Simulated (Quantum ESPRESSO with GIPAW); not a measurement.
# Reading a static ¹⁵N powder pattern: CH₄N₂S

CH₄N₂S (space group Pmc2₁, No. 26). The magnetic shielding tensors come from a GIPAW calculation (PBEsol, Quantum ESPRESSO), after the atoms had been relaxed in the given cell. The plot shows what one of the N sites, N(1), would give in a powder that doesn't spin, from the shielding tensor alone; couplings to other nuclei are left out, and 1.9 ppm of broadening is added. No reference line is used, so all values count from the isotropic shift.

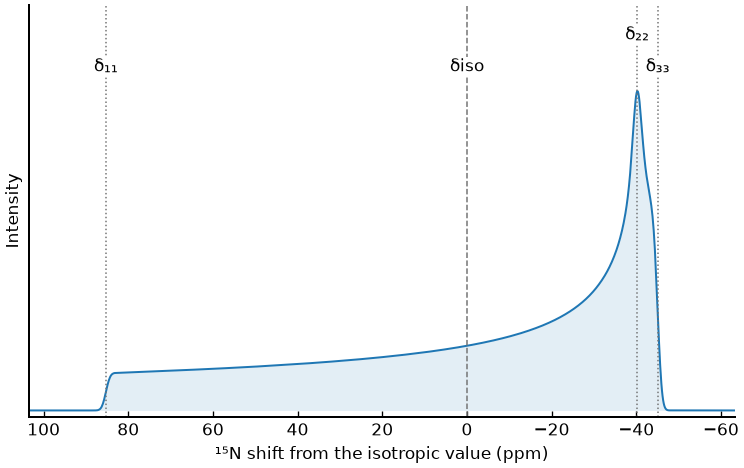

N(1) has one C and two H at 1.03 to 1.34 Å. The pattern begins at δ₁₁ = 85.3 ppm, peaks at δ₂₂ = −40.2 ppm and ends at δ₃₃ = −45.1 ppm: the shifts with the field along each of the tensor's own axes. The span is 130.4 ppm. Fast spinning at the magic angle would gather all this into one line at zero, the mean of the three. The structure is taken as given: this run doesn't tell whether it is the form that the compound takes at room conditions.

Wall times in the study that this comes from, which may hold more runs than are used here (PBEsol, H4CSN2, 32 atoms, k-mesh 3×4×3, cutoff 55 Ry), all on 4 MPI ranks of Arm Neoverse V2, shared host:

| program | run | wall time |
| --- | --- | --- |
| Quantum ESPRESSO | SCF | 76 s |
| Quantum ESPRESSO's gipaw.x | NMR shieldings | 15 min |

Each time is that of one step. Some steps read the files of earlier runs, which need not all be listed here.

[This study's Quantum ESPRESSO runs used a patched development version (8.0dev).]
